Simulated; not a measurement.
## PtS2N: geometry relaxation (part 1 of 2)

PtS2N (slab, 4 atoms in the cell), computed with DFT PBE+D3(BJ), scalar-relativistic, plane waves, PAW, PAW set soft_1, spin-polarised.

The structure derives from an entry of the Crystallography Open Database. The input holds or restrains some coordinates. Forces given for the steps count only the free coordinates.

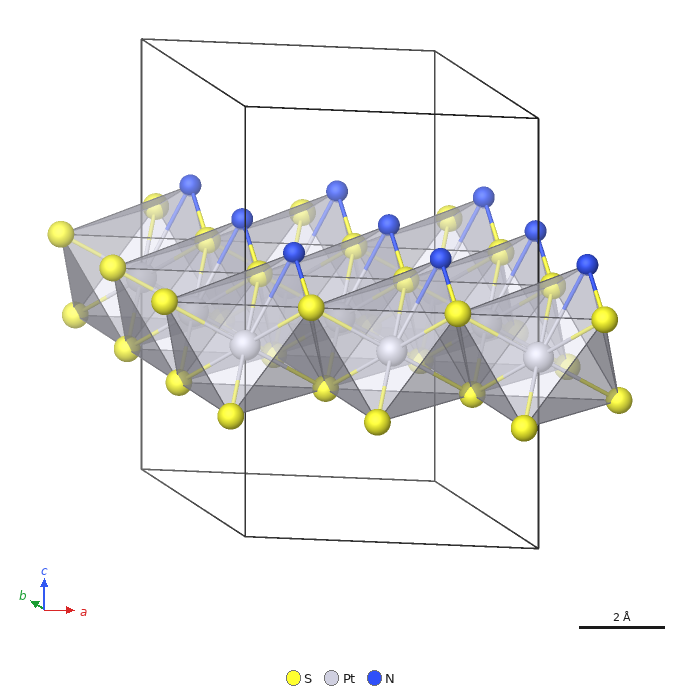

The input geometry (polyhedral view of the 2 × 2 repeat of the cell, with the vacuum cut short, seen slightly off an axis; polyhedra are completed across the faces of the cell). An atom can appear more than once, as a periodic image.

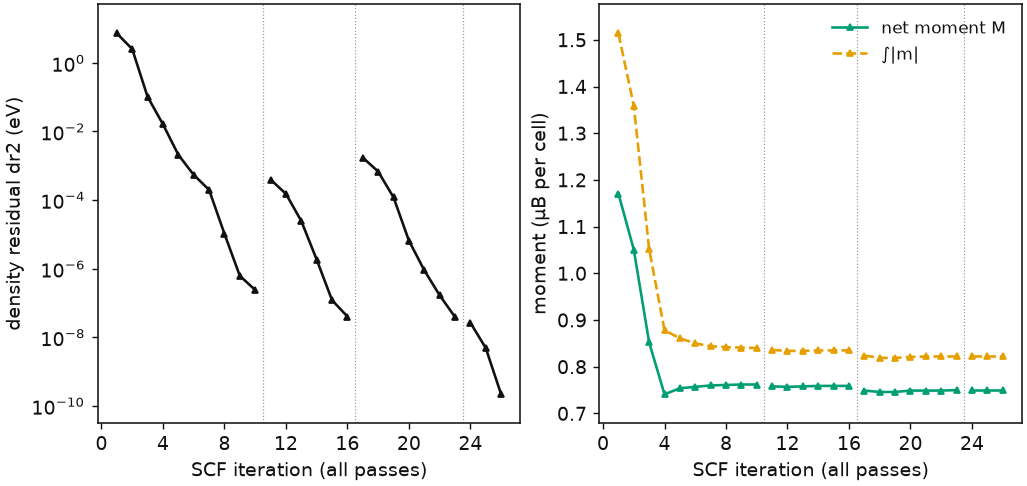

Convergence of the self-consistent field: density residual dr2 and magnetic moment against the SCF iteration. The dotted lines part the SCF passes of the relaxation: geometry steps, rejected trials and re-solves on a re-selected basis. The passes take 10, 6, 7 and 3 iterations. The net moment goes from 1.2 to 0.8 μB per cell.

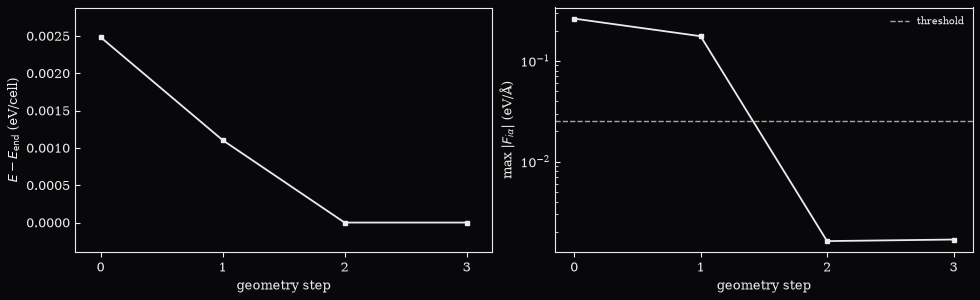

Progress of the restrained relaxation, step by step (the first geometry is step 0 here and step 1 in the log).

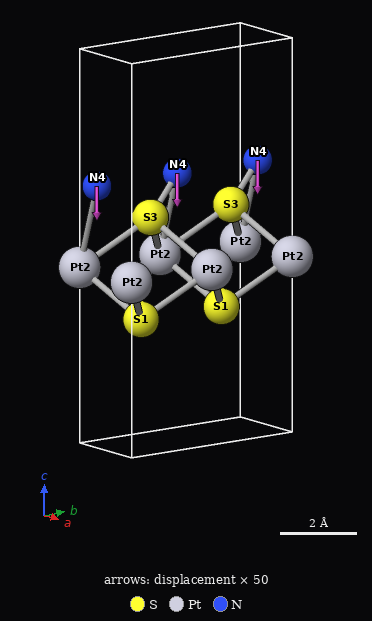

The starting structure with the displacements as pink arrows, magnified 50 times (ball-and-stick view of the 1 × 2 repeat of the cell, with the vacuum cut short, seen slightly off an axis). Over 3 geometry steps the energy falls by 2.5 meV per cell of the calculation. Largest force component: 0.26 eV/Å at the start, 0.0017 eV/Å at the end. The largest move is that of N4, 0.019 Å. S and Pt stay in place. The cell stays as it was. Among the contacts that change: Pt2–N4 2.595 → 2.579 Å, S3–N4 1.593 → 1.580 Å. (Atoms are counted from 1 in the order of the input.)

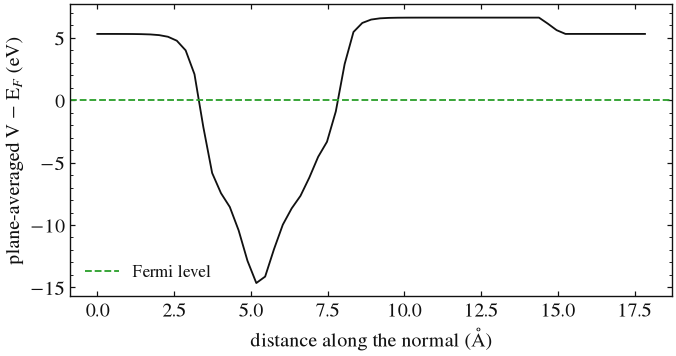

Plane average of the electrostatic potential energy of an electron across the cell, from the Fermi level. The vacuum level lies 6.62 eV above the Fermi level on the upper side and 5.31 eV on the lower.

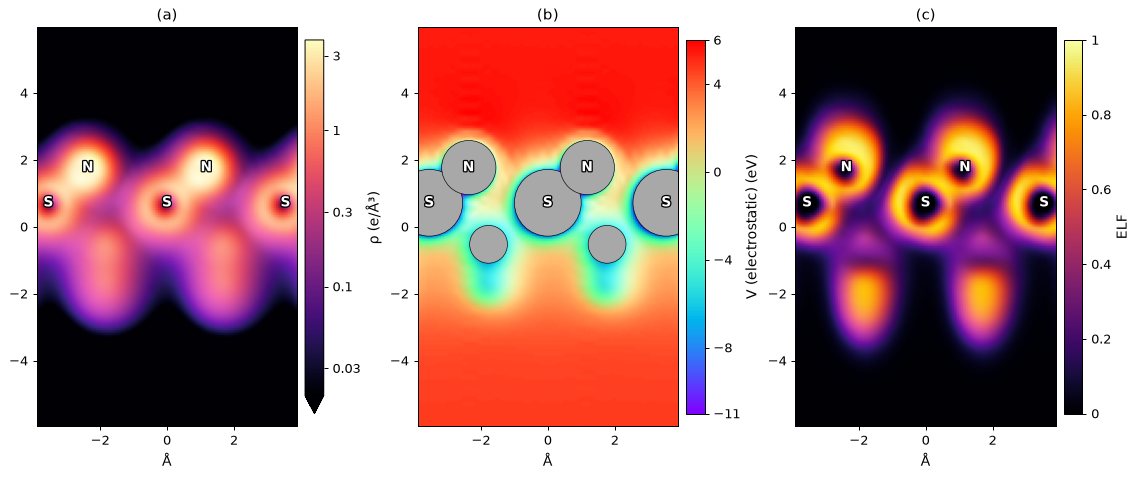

(a) valence pseudo-density; (b) electrostatic potential energy of an electron; (c) electron localisation function on the (100) plane of the calculation cell, a cut from vacuum to vacuum. Grey discs, where drawn, cover atomic cores. Atoms in the plane: S and N. The density dies away to nearly zero in the vacuum. In a PAW calculation such maps are meaningful between the atoms, not at the nuclei.

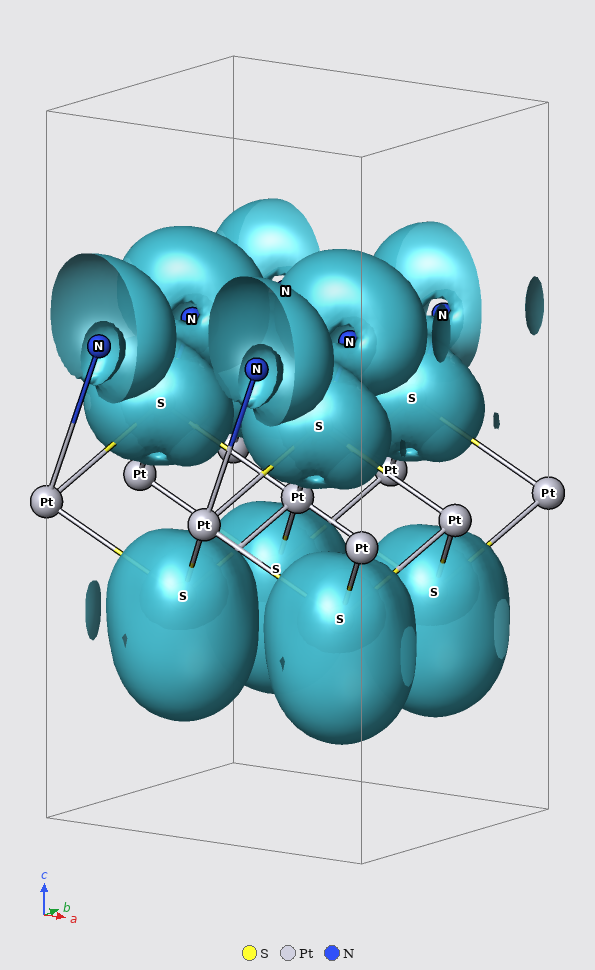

Isosurface of the electron localisation function at 0.7 (cyan), seen slightly off an axis. Core shells and regions of very low density are left out. Sticks mark near contacts. Values along the shortest contacts: S–N (1.58 Å): the ELF peaks at about 0.80 between the atoms (a shared electron pair). Pt–S (2.39 Å): the ELF is about 0.45 at the midpoint.

The input that produced these results follows, with the program's output.

## The input
```yaml
crystal:
  lattice:
    - [3.5415266177, 0.0, 0.0]
    - [-1.7707633089, 3.0670520191, 0.0]
    - [0.0, 0.0, 17.9835350921]
  atoms:
    - { symbol: S, position: [0.6666666667, 0.3333333333, 0.2224256788] }
    - { symbol: Pt, position: [0.0, 0.0, 0.2914759261] }
    - { symbol: S, position: [0.3333333333, 0.6666666667, 0.3605261735] }
    - { symbol: "N", position: [0.3333333333, 1.0, 0.4200072467], spin: 3.0 }
basis:
  ecutwfc: 420
kpoints:
  mp_grid: { grid: [9, 9, 1] }
hamiltonian:
  xc: pbe
  pseudopotentials: { kind: paw, paw: { folder: soft_1 } }
  dispersion: d3bj
scf:
  occupations: { method: gaussian, width: 0.05 }
output:
  forces: true
  eigenvalues: true
  populations: true
  write_density: true
  write_potential: true
  elf: true
  volumetric_format: npy
magnetization:
  spin_polarized: true
relax:
  adjacent_minimum: "off"
  f_tol: 0.025
  max_steps: 16
  constraints: [{ sites: [0, 1, 2] }, { sites: [3], fix: xy }]
efield:
  axis: 3
  dipole_correction: true
  ramp_width: 0.04
```

Launched with:
```bash
dft run input.yaml --threads 1 --pin off --max-ram 3072MiB --backend cpu --events-out ev --progress --plain --runs-dir out
```

## The program's output
```
Engine: dft, x86_64-unknown-linux-gnu
Pseudopotentials: kind: paw
Pseudopotential: S, paw, valence charge 6, recommended cutoff 420 eV (normal), [file]
Pseudopotential: Pt, paw, valence charge 18, recommended cutoff 420 eV (normal), [file]
Pseudopotential: N, paw, valence charge 5, recommended cutoff 420 eV (normal), [file]
Functional definition: PBE
  parameter kappa = 0.804
  parameter beta = 0.06672455060314922
  exchange = pbe_x(kappa = kappa, mu = beta*pi^2/3)
  correlation = pbe_c(beta = beta)
Crystal: 4 atoms, lattice volume = 195.338 Å³
Basis set: ecut = 420 eV, 3775 PW (Γ), exchange–correlation on 48×48×250 points (8 copies of the dense FFT grid, shifted against one another)
Bands: 23, of which v1, the nominal top of the filled ones, is band 18 counted from 1 (17 counted from 0)
Symmetry: 1 space group operations
k-points: 41 of 81 (time reversal used)
Non-local potential: S, projectors of the file, l = 0: 2, l = 1: 2, l = 2: 1
Non-local potential: Pt, projectors of the file, l = 0: 3, l = 1: 2, l = 2: 2, l = 3: 1
Non-local potential: N, projectors of the file, l = 0: 2, l = 1: 2, l = 2: 1
PAW form: soft (Blöchl's): semilocal exchange-correlation on the pseudo side does not see the compensation charge
PAW one-centre angular grid: S, 110 points (default); XC on 64 Gauss nodes
PAW one-centre angular grid: Pt, 590 points (default); XC on 64 Gauss nodes
PAW one-centre angular grid: N, 110 points (default); XC on 64 Gauss nodes
Initial density: superposition of atomic densities (neutral atoms: chi_scale 0, normalization atom)
Starting moments: Σ|m| = 3 μB on 1 of 4 sites
Initial wavefunctions: pseudopotential atomic-orbital guess
Functional: x = pbe(κ = 0.804, μ = 0.2195149727645171), c = pbe(β = 0.06672455060314922)
SCF iter   1: F=—  HF=-14709.052021 eV  |F-HF|=—  |Δ(HF+E_count)|=         —  Δρ=4.43e-2 (↑3.10e-2 ↓4.43e-2)  dr2=7.27e0  dr2_m=1.38e0  M=1.171 μB ∫|m|=1.514 μB  β_m=0.49  ethr=3.10e-3  p=0.000 e·Å  D=7.42e-6 V/Å  ΔV_dip=-0.00 eV  dr2_dipole=2.57e-6  V_vac-E_F(+/−)=4.65/4.65 eV  ⟨swp⟩=11.0  Hψ=13475  notcnv=0
Mixer restart at iter 1: flushing history
efield: sawtooth ramp at fractional position 0.8012 (placed from the atoms, in the widest stretch of the axis that holds none; the zero of the levels goes with the place), width 0.0400; the density the first Hamiltonian is built on has a dipole p = 0.000 e·Å; the dipole correction subtracts the counter field D = 7.42e-6 V/Å, which shifts the + side's vacuum level by -0.00 eV against the − side's; the planar-averaged density in the ramp window peaks in size at 4.8e-6 e/Å³
preconditioner: auto → LDOS  [metal: Δε(μ)=0.029 eV  Ē_g=10.129 eV  σ=0.050 eV  W_gap=0.31  n_scr=10 (ndim 8)  ℏωp=13.8 eV  f_vac=0.635  D(μ)=1.34/eV (n_scr^D=6)]
spin=Collinear: LDOS preconditioning applied to the charge; magnetization (m = ρ↑ − ρ↓) channel mixes plain (no charge-response kernel on spin).
SCF iter   2: F=—  HF=-14709.895239 eV  |F-HF|=—  |Δ(HF+E_count)|=   8.43e-1  Δρ=2.78e-2 (↑1.96e-2 ↓2.78e-2)  dr2=2.53e0  dr2_m=5.91e-1  M=1.051 μB ∫|m|=1.359 μB  β_m=0.53  ethr=3.10e-3  p=0.004 e·Å  D=3.58e-3 V/Å  ΔV_dip=-0.06 eV  dr2_dipole=4.72e-3  V_vac-E_F(+/−)=5.02/5.08 eV  ⟨swp⟩=3.2  Hψ=4086  notcnv=0  defer=107
density mixer auto → msr1: a metal under ldos (density of states about μ 0.85 of a free-electron gas's, 10 screened modes)
SCF iter   3: F=—  HF=-14710.908492 eV  |F-HF|=—  |Δ(HF+E_count)|=    1.01e0  Δρ=8.09e-3 (↑8.09e-3 ↓5.09e-3)  dr2=1.03e-1  dr2_m=4.96e-2  M=0.852 μB ∫|m|=1.052 μB  β_m=0.64  ethr=3.10e-3  p=-0.041 e·Å  D=-3.76e-2 V/Å  ΔV_dip=0.68 eV  dr2_dipole=4.73e-3  V_vac-E_F(+/−)=5.98/5.30 eV  ⟨swp⟩=3.3  Hψ=3820  notcnv=0  defer=111
SCF iter   4: F=—  HF=-14711.008696 eV  |F-HF|=—  |Δ(HF+E_count)|=         —  Δρ=4.02e-3 (↑4.02e-3 ↓3.75e-3)  dr2=1.62e-2  dr2_m=2.40e-2  M=0.741 μB ∫|m|=0.878 μB  β_m=0.64  ethr=2.94e-4  p=-0.080 e·Å  D=-7.41e-2 V/Å  ΔV_dip=1.33 eV  dr2_dipole=1.01e-3  V_vac-E_F(+/−)=6.61/5.28 eV  ⟨swp⟩=3.2  Hψ=4085  notcnv=0  defer=101
SCF iter   5: F=—  HF=-14710.996535 eV  |F-HF|=—  |Δ(HF+E_count)|=   1.22e-2  Δρ=1.43e-3 (↑9.74e-4 ↓1.43e-3)  dr2=2.09e-3  dr2_m=1.97e-3  M=0.754 μB ∫|m|=0.861 μB  β_m=0.71  ethr=4.64e-5  p=-0.084 e·Å  D=-7.81e-2 V/Å  ΔV_dip=1.41 eV  dr2_dipole=7.00e-5  V_vac-E_F(+/−)=6.72/5.31 eV  ⟨swp⟩=2.2  Hψ=3375  notcnv=0  defer=101
SCF iter   6: F=—  HF=-14710.997656 eV  |F-HF|=—  |Δ(HF+E_count)|=   1.12e-3  Δρ=6.18e-4 (↑6.18e-4 ↓5.59e-4)  dr2=5.43e-4  dr2_m=5.38e-4  M=0.757 μB ∫|m|=0.850 μB  β_m=0.86  ethr=5.96e-6  p=-0.083 e·Å  D=-7.69e-2 V/Å  ΔV_dip=1.38 eV  dr2_dipole=8.17e-5  V_vac-E_F(+/−)=6.68/5.29 eV  ⟨swp⟩=2.5  Hψ=3542  notcnv=0  defer=101
SCF iter   7: F=—  HF=-14710.998012 eV  |F-HF|=—  |Δ(HF+E_count)|=   3.56e-4  Δρ=2.10e-4 (↑2.10e-4 ↓1.76e-4)  dr2=1.99e-4  dr2_m=5.06e-5  M=0.760 μB ∫|m|=0.844 μB  β_m=0.78  ethr=1.55e-6  p=-0.081 e·Å  D=-7.49e-2 V/Å  ΔV_dip=1.35 eV  dr2_dipole=1.72e-5  V_vac-E_F(+/−)=6.66/5.31 eV  ⟨swp⟩=2.6  Hψ=3771  notcnv=0  defer=101
SCF iter   8: F=—  HF=-14710.998016 eV  |F-HF|=—  |Δ(HF+E_count)|=   4.12e-6  Δρ=1.05e-4 (↑1.05e-4 ↓7.64e-5)  dr2=1.04e-5  dr2_m=1.37e-5  M=0.761 μB ∫|m|=0.842 μB  β_m=0.89  ethr=5.69e-7  p=-0.081 e·Å  D=-7.52e-2 V/Å  ΔV_dip=1.35 eV  dr2_dipole=1.56e-6  V_vac-E_F(+/−)=6.65/5.30 eV  ⟨swp⟩=2.3  Hψ=2878  notcnv=0  defer=101
SCF iter   9: F=—  HF=-14710.998030 eV  |F-HF|=—  |Δ(HF+E_count)|=   1.31e-5  Δρ=1.95e-5 (↑1.95e-5 ↓1.79e-5)  dr2=6.17e-7  dr2_m=4.88e-7  M=0.762 μB ∫|m|=0.841 μB  β_m=0.93  ethr=2.97e-8  p=-0.081 e·Å  D=-7.52e-2 V/Å  ΔV_dip=1.35 eV  dr2_dipole=2.20e-8  V_vac-E_F(+/−)=6.65/5.30 eV  ⟨swp⟩=3.2  Hψ=4235  notcnv=0  defer=101
SCF iter  10: F=-14710.998030 eV  HF=-14710.998030 eV  |F-HF|=1.05e-7  |Δ(HF+E_count)|=   9.45e-7  Δρ=8.02e-6 (↑8.02e-6 ↓7.17e-6)  dr2=2.38e-7  dr2_m=5.69e-8  M=0.762 μB ∫|m|=0.840 μB  ethr=1.76e-9  p=-0.081 e·Å  D=-7.52e-2 V/Å  ΔV_dip=1.35 eV  dr2_dipole=2.12e-9  V_vac-E_F(+/−)=6.65/5.30 eV  ⟨swp⟩=21.0  Hψ=20453  notcnv=0
SCF 1 converged in 10 iterations: F = -14710.998030 eV  dr2 = 2.38e-7
  greatest PAW one-centre occupation: 1.000 electrons in one spin orbital (limit 2), on the Pt atom at site 1 (counted from 0), in its partial waves of l = 0
relax step   1: F+E_penalty+E_count = -14710.99803037 eV  Δ(F+E_penalty+E_count) = +0.000e0 eV  max|allowed force component| = 2.626e-1 eV/Å  Δτ_max = 0.0000 Å  (10 SCF iters, dr2 threshold 1.56e-5 eV, accepted)
Initial density: handed on by an earlier stage of this run
Starting moments: Σ|m| = 3 μB on 1 of 4 sites; this step starts from the density that it was given
Initial wavefunctions: those handed on with the density
iter 1 solved again at ethr=1.14e-6 eV; its pass at ethr=3.10e-3 eV (dr2=3.99e-4 eV) is discarded
```

Run time: a run of the PBE+D3(BJ) relaxation behind this (4 atoms in its input) needed 57 s of wall time on one thread of AMD EPYC 9R45 (Zen 5), with a peak memory of 0.67 GiB. The host was shared, so the time is rough. The program was a development build.
